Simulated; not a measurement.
# Band structure of AlGaP₂

AlGaP₂ (space group P4̄m2, No. 115); a = 3.859 Å and c = 5.452 Å. The plot shows bands computed with PBEsol (a plane-wave cutoff of 420 eV and 8 × 8 × 6 k-points). Dots are the computed points. Zero is the top of the valence band.

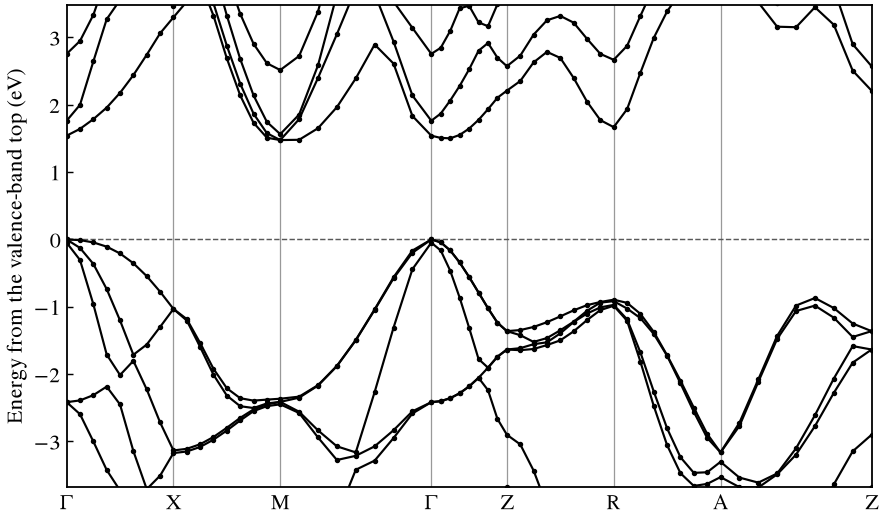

On the lines shown, the highest filled state is at Γ, the lowest empty one at M. The gap between them is 1.48 eV and indirect; the smallest vertical gap is 1.54 eV, at Γ. PBEsol as a rule gives too small a gap, so the measured one is probably larger. The structure is taken as given: this run doesn't tell whether it is the form that the compound takes at room conditions.

Measured cost of the runs behind these results (PBEsol, AlGaP2, 4 atoms, k-mesh 8×8×6, cutoff 420 eV), all on 2 threads of Intel Xeon Platinum 8581C at 2.30GHz (Emerald Rapids), shared host:

| run | dense mesh | wall time |
| --- | --- | --- |
| cell relaxation | – | 6 s |
| SCF, dense-mesh levels and bands, from a saved state | 16×16×12 | 13 s |
